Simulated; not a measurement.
# Electron bands of SnO₂

SnO₂, hexagonal, space group P6₃/mmc (No. 194), with a = 3.191 Å and c = 12.585 Å. These bands were taken from a PBEsol calculation by the program (a plane-wave cutoff of 600 eV and 9 × 9 × 2 k-points). Dots are the computed points. Zero is the top of the valence band.

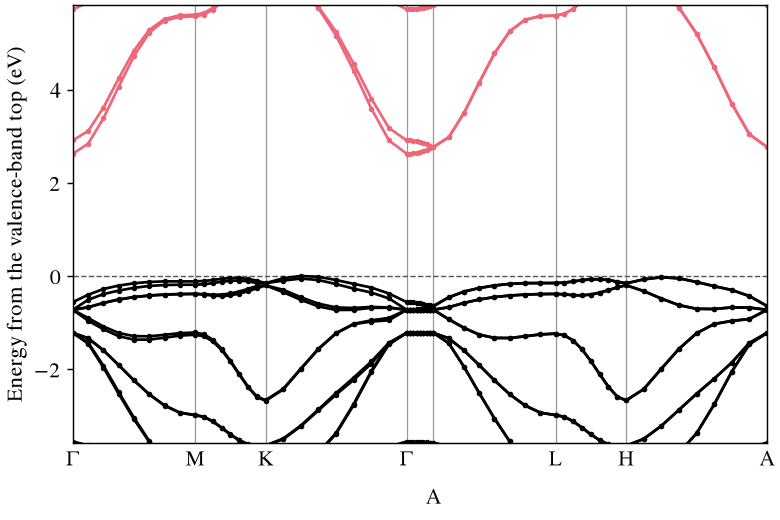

## Questions

1. Where on the path does the valence band peak?
2. Where does the lowest empty state lie?
3. Is the gap on this path direct, and how large is it?

## Answers

1. Between K and Γ (about 25 % of the way from K).
2. At Γ.
3. Indirect, 2.62 eV; the smallest vertical gap is 3.19 eV.

PBEsol as a rule gives too small a gap, so the measured one is probably larger. No spin–orbit coupling is included, which for Sn changes the bands noticeably. SnO₂ normally takes another structure (P4₂/mnm).

Run time: 12 s on 4 threads of Arm Neoverse V1, shared host (SCF, dense-mesh levels and bands, from a saved state, PBEsol, SnO2, 6 atoms, k-mesh 9×9×2, cutoff 600 eV, dense mesh 18×18×4). The earlier runs whose files it reads are not counted.
